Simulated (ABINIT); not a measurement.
# BaS (Fm-3m): a self-consistent loop beyond G0W0, cycle by cycle, part 3 of 3

Wanted: G0W0 and self-consistent gaps of BaS (Fm-3m), with the cost of the cycles.

ABINIT 10.8.3; LDA and many-body steps on it, plane waves. Known limits of the many-body steps: not at the basis limit; no spin-orbit coupling.

So far. Step 11 (evGW, cycle 1): Against G0W0 in ABINIT (4×4×4 mesh, 51 bands, screening to 106.1 eV, Godby-Needs plasmon pole), the gap moves by +0.579 eV. Step 14 (evGW, cycle 2): Against the cycle before, the gap moves by +0.053 eV.

**15. Screening, 4×4×4 mesh, 51 bands, screening to 106.1 eV**

This step: RPA screening on LDA, plane waves, norm-conserving pseudopotentials.

The input, run.abi:

```
acell 3*1.0 Angstrom
rprim 
  0.000000000000 3.193750000000 3.193750000000
  3.193750000000 0.000000000000 3.193750000000
  3.193750000000 3.193750000000 0.000000000000
ntypat 2
znucl 56 16
natom 2
typat 1 2
xred 
  0.000000000000 0.000000000000 0.000000000000
  0.500000000000 0.500000000000 0.500000000000
pp_dirpath "pseudos"
pseudos "Ba.upf, S.upf"
ecut 21
ngkpt 4 4 4
nshiftk 1
shiftk 0 0 0
kptopt 1
chksymbreak 0
istwfk *1
occopt 1
irdwfk 1
optdriver 3
nband 51
ecuteps 3.9
inclvkb 2
awtr 1
symchi 1
gwcalctyp 10
mbpt_sciss 2.161 eV
nqptdm 1
qptdm 
  0 0 0
indata_prefix "in"
outdata_prefix "out"
tmpdata_prefix "tmp"
```

On the command line:

```sh
> OMP_NUM_THREADS=1 mpirun -n 4 abinit run.abi > log
```

What it wrote:

```text
.Version 10.8.3 of ABINIT. v10.8.2 released Aug 2026.

 Symmetries : space group Fm -3 m (#225); Bravais cF (face-center cubic)
[... echo of the input left out ...]
== DATASET  1 ==================================================================
-   mpi_nproc: 4, omp_nthreads: 1 (-1 if OMP is not activated)

--- !DatasetInfo
iteration_state: {dtset: 1, }
dimensions: {natom: 2, nkpt: 8, mband: 51, nsppol: 1, nspinor: 1, nspden: 1, mpw: 2085, }
cutoff_energies: {ecut:  21.0, pawecutdg:  -1.0, }
[...]
[... chi0 elements left out ...]
 For q-point:  0.000010 0.000020 0.000030
  dielectric constant =   3.9897
  dielectric constant without local fields =   4.5562

  Average fulfillment of the sum rule on Im[epsilon] for q-point    1 :     74.21  [%]
[... wings left out ...]
== END DATASET(S) ==============================================================
================================================================================

 -outvars: echo values of variables after computation  --------
           etotal      0.0000000000E+00
            nband          51
             nkpt           8
          spgroup         225
 [... the other variables as echoed above ...]

 Calculation completed.
```

Elapsed: 4.5 s, on 4 MPI ranks of Arm Neoverse N1, shared host; peak memory 0.33 GiB.

Numbers from this step:

```yaml
eps_infinity_with_local_fields_on_this_mesh_along_the_program_s_q_direction: 3.990
the_same_without_local_fields: 4.556
plasma_frequency: 18.40 eV
plane_waves_in_the_screening_matrix: 169
```

This screening uses the functional's bands under a rigid shift, the mean opening of the cycle before.

**16. Screening, 4×4×4 mesh, 51 bands, screening to 106.1 eV**

This step: RPA screening on LDA from quasiparticle energies, plane waves, norm-conserving pseudopotentials.

run.abi: that of step 15 with these lines changed.

```diff
@@ -29,7 +29,13 @@
 symchi 1
+irdqps 1
 gwcalctyp 10
-mbpt_sciss 2.161 eV
-nqptdm 1
+nqptdm 7
 qptdm 
-  0 0 0
+  0.2500000000 0.0000000000 0.0000000000
+  0.5000000000 0.0000000000 0.0000000000
+  0.2500000000 0.2500000000 0.0000000000
+  0.5000000000 0.2500000000 0.0000000000
+  -0.2500000000 0.2500000000 0.0000000000
+  0.5000000000 0.5000000000 0.0000000000
+  -0.2500000000 0.5000000000 0.2500000000
 indata_prefix "in"
```

The input, mrgscr.stdin:

```
2
merged
q0_SCR
out_SCR
1
```

On the command line:

```sh
> OMP_NUM_THREADS=1 mpirun -n 4 abinit run.abi > log; mrgscr < mrgscr.stdin
```

What it wrote:

```text
.Version 10.8.3 of ABINIT. v10.8.2 released Aug 2026.

 Symmetries : space group Fm -3 m (#225); Bravais cF (face-center cubic)
[... echo of the input left out ...]
== DATASET  1 ==================================================================
-   mpi_nproc: 4, omp_nthreads: 1 (-1 if OMP is not activated)

--- !DatasetInfo
iteration_state: {dtset: 1, }
dimensions: {natom: 2, nkpt: 8, mband: 51, nsppol: 1, nspinor: 1, nspden: 1, mpw: 2085, }
cutoff_energies: {ecut:  21.0, pawecutdg:  -1.0, }
[...]
q-point number  1        q = ( 0.250000, 0.000000, 0.000000) [r.l.u.]
--------------------------------------------------------------------------------
[... chi0 elements left out ...]
  Average fulfillment of the sum rule on Im[epsilon] for q-point    2 :    100.95  [%]

--------------------------------------------------------------------------------
  q-point number  2        q = ( 0.500000, 0.000000, 0.000000) [r.l.u.]
--------------------------------------------------------------------------------
[... chi0 elements left out ...]
  Average fulfillment of the sum rule on Im[epsilon] for q-point    3 :     88.57  [%]

 [... 5 further q-points ...]
```

The job ended after 13 s (4 MPI ranks; peak memory 0.44 GiB).

Numbers from this step:

| Quantity | Value |
| --- | --- |
| plasma frequency | 18.40 eV |
| plane waves in the screening matrix | 169 |

This screening reads the quasiparticle levels of the cycle before.

**17. evGW, cycle 3**

This step: evGW on LDA, plane waves, norm-conserving pseudopotentials.

run.abi: that of step 16 with these lines changed.

```diff
@@ -23,12 +23,10 @@
 irdwfk 1
-optdriver 3
+optdriver 4
 nband 51
-ecuteps 3.9
-inclvkb 2
-awtr 1
-symchi 1
-irdqps 1
 gwcalctyp 10
-nqptdm 7
-qptdm 
+ecutsigx 21
+symsigma 1
+nkptgw 8
+kptgw 
+  0.0000000000 0.0000000000 0.0000000000
   0.2500000000 0.0000000000 0.0000000000
@@ -40,2 +38,15 @@
   -0.2500000000 0.5000000000 0.2500000000
+bdgw 
+  1 14
+  1 14
+  1 14
+  1 14
+  1 14
+  1 14
+  1 14
+  1 14
+ecuteps 3.9
+irdscr 1
+ppmodel 1
+irdqps 1
 indata_prefix "in"
```

On the command line:

```sh
> OMP_NUM_THREADS=1 mpirun -n 4 abinit run.abi > log
```

What it wrote:

```text
.Version 10.8.3 of ABINIT. v10.8.2 released Aug 2026.

 Symmetries : space group Fm -3 m (#225); Bravais cF (face-center cubic)
[... echo of the input left out ...]
== DATASET  1 ==================================================================
-   mpi_nproc: 4, omp_nthreads: 1 (-1 if OMP is not activated)

--- !DatasetInfo
iteration_state: {dtset: 1, }
dimensions: {natom: 2, nkpt: 8, mband: 51, nsppol: 1, nspinor: 1, nspden: 1, mpw: 2085, }
cutoff_energies: {ecut:  21.0, pawecutdg:  -1.0, }
[...]
.  kptgw no:  3; Maximum DeltaE = (   0.979   0.277) for band index:  1
[...]
.  kptgw no:  7; Maximum DeltaE = (  -0.227   0.012) for band index:  5
.  kptgw no:  8; Maximum DeltaE = (  -0.058   0.363) for band index:  1

== END DATASET(S) ==============================================================
================================================================================

 -outvars: echo values of variables after computation  --------
           etotal      0.0000000000E+00
            nband          51
             nkpt           8
          spgroup         225
 [... the other variables as echoed above ...]

 Calculation completed.
```

Elapsed: 82 s, on 4 MPI ranks; peak memory 0.81 GiB; 5.5 min of CPU time.

Numbers from this step:

- quasiparticle gap on the mesh: 4.028 eV
- gap of the density functional on the mesh: 1.948 eV
- k of the valence top: 0, 0, 0
- k of the conduction bottom: 0.5, 0.5, 0
- least direct quasiparticle gap on the computed points: 4.179 eV

Against the cycle before, the gap moves by +0.004 eV.

**18. The runs together**

Times are wall times on 4 MPI ranks of Arm Neoverse N1, shared host, good to a factor of about two. A run's time includes the screening step that it read.

| run | mesh | bands | screening cutoff (eV) | DFT gap (eV) | gap on the mesh (eV) | direct (eV) | ε∞ used | time |
| --- | --- | --- | --- | --- | --- | --- | --- | --- |
| G0W0 | 4×4×4 | 51 | 106.1 | 1.948 | 3.392 | 3.538 | 5.13 | 23 s |
| evGW0, cycle 1 | 4×4×4 | 51 | 106.1 | 1.948 | 3.755 | 3.903 | 5.13 | 99 s |
| evGW0, cycle 2 | 4×4×4 | 51 | 106.1 | 1.948 | 3.614 | 3.761 | 5.13 | 98 s |
| evGW0, cycle 3 | 4×4×4 | 51 | 106.1 | 1.948 | 3.625 | 3.773 | 5.13 | 98 s |
| evGW0, cycle 4 | 4×4×4 | 51 | 106.1 | 1.948 | 3.624 | 3.771 | 5.13 | 98 s |
| evGW, cycle 1 | 4×4×4 | 51 | 106.1 | 1.948 | 3.971 | 4.121 | 4.15 | 1.7 min |
| evGW, cycle 2 | 4×4×4 | 51 | 106.1 | 1.948 | 4.024 | 4.175 | 4.01 | 1.7 min |
| evGW, cycle 3 | 4×4×4 | 51 | 106.1 | 1.948 | 4.028 | 4.179 | 3.99 | 100 s |

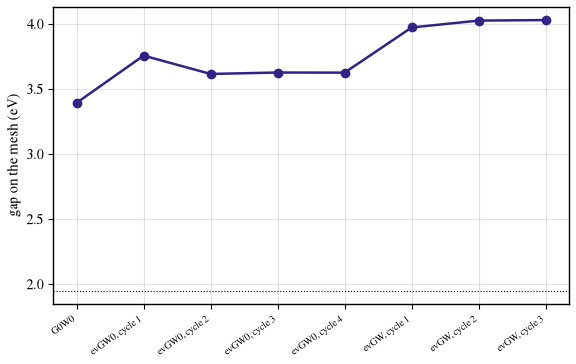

The gap through the cycles; the dotted line is the starting gap.

**19. Summary of results**

- G0W0: 3.392 eV
- evGW0, cycle 1: 3.755 eV
- evGW0, cycle 2: 3.614 eV
- evGW0, cycle 3: 3.625 eV
- evGW0, cycle 4: 3.624 eV
- evGW, cycle 1: 3.971 eV
- evGW, cycle 2: 4.024 eV
- evGW, cycle 3: 4.028 eV
- known limits: not at the basis limit; no spin-orbit coupling

Only the bands that the input lists are updated; the others, empty or deep, keep the functional's energies or take a rigid shift. The evGW loop starts from the last levels of evGW0, so its cycles and time come on top of those. evGW0 ends at 3.62 eV, +0.23 eV from G0W0, after 4 cycles that took 5.5 min beside the first screening; the last moved the gap by 0.001 eV. evGW ends at 4.03 eV, +0.64 eV from G0W0, after 3 cycles that took 5 min beside the first screening; the last moved the gap by 0.004 eV. The first cycle of evGW0 takes the full correction, without the factor Z, so it overshoots the one-shot value. Bands and cutoff are finite, so the gap is not at the basis limit. The miss can reach some tenths of an eV and take either sign; the mesh is an error of its own. In the updated screening the q = 0 part is built from Kohn-Sham bands under a rigid shift, the other q from the quasiparticle levels. The many-body steps are scalar-relativistic: spin-orbit coupling is not in them.

[Paths, hosts, dates, memory and timing lines, banners, echoed tables and standing remarks are left out of the program output.]

[Logs are printed without paths, hosts, clocks, repeated set-up lines and the standing remarks that a program may print on its own settings, such as how far it seeks lower states.]

[Runs of the session that timed out or met a known fault of the program may be left out.]

[Hosts, paths, dates, database ids (printed as entryN), source tags and the programs' standing remarks are cut or masked in the printed files.]

[G0W0 gaps are taken among the corrected bands and points alone; a level outside them can change the order at an edge.]

[Where the unnamed code stands beside ABINIT at settings called matched, ABINIT's density can come from a denser mesh and the files from another edition; pairs whose starting gaps differed by over 0.03 eV were left out, so agreement reads better than it is.]
